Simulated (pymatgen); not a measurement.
# ScAg₂ seen with X-rays and with neutrons

ScAg₂, tetragonal, space group I4/mmm (No. 139); a = 3.538 Å and c = 8.926 Å (computed by DFT). The two patterns below are simulations from the same structure, for X-rays of 0.4592 Å and neutrons of 1.494 Å (without magnetic scattering). The axis d doesn’t depend on the wavelength, so lines of the same planes stand at the same place.

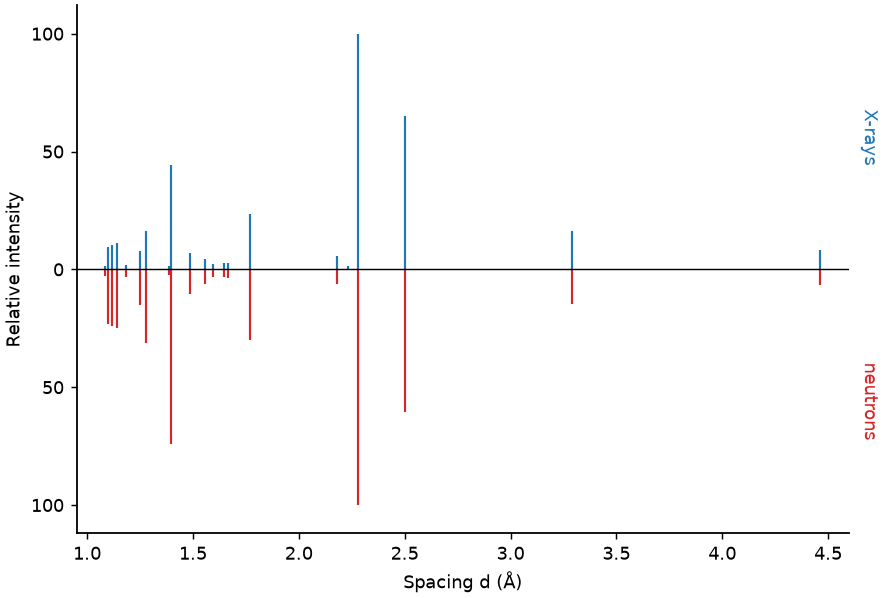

(103), at d = 2.277 Å, is the strongest line with both in the range shown. (213) goes from 44 % with X-rays to 74 % with neutrons. X-rays scatter from electrons, so Ag with 47 of them outweighs Sc with 21, and the atoms' scattering falls off towards small d. Neutrons scatter from nuclei, without such a fall-off, and with scattering lengths that have nothing to do with the number of electrons: 5.9 fm for Ag and 12.3 fm for Sc. The X-ray pattern was computed with B factors of 0.2 to 0.3 Å², the neutron pattern with B factors of 0.7 to 0.9 Å². Both patterns are scaled to their strongest line in the range shown, and some weak lines are left out. The run says nothing on whether this crystal structure is the stable one.

What the underlying runs cost (pymatgen, ScAg2), all on 1 thread of Arm Neoverse V1, shared host:

| run | wall time |
| --- | --- |
| X-ray powder pattern | 1.4 s |
| neutron powder pattern | 1.4 s |
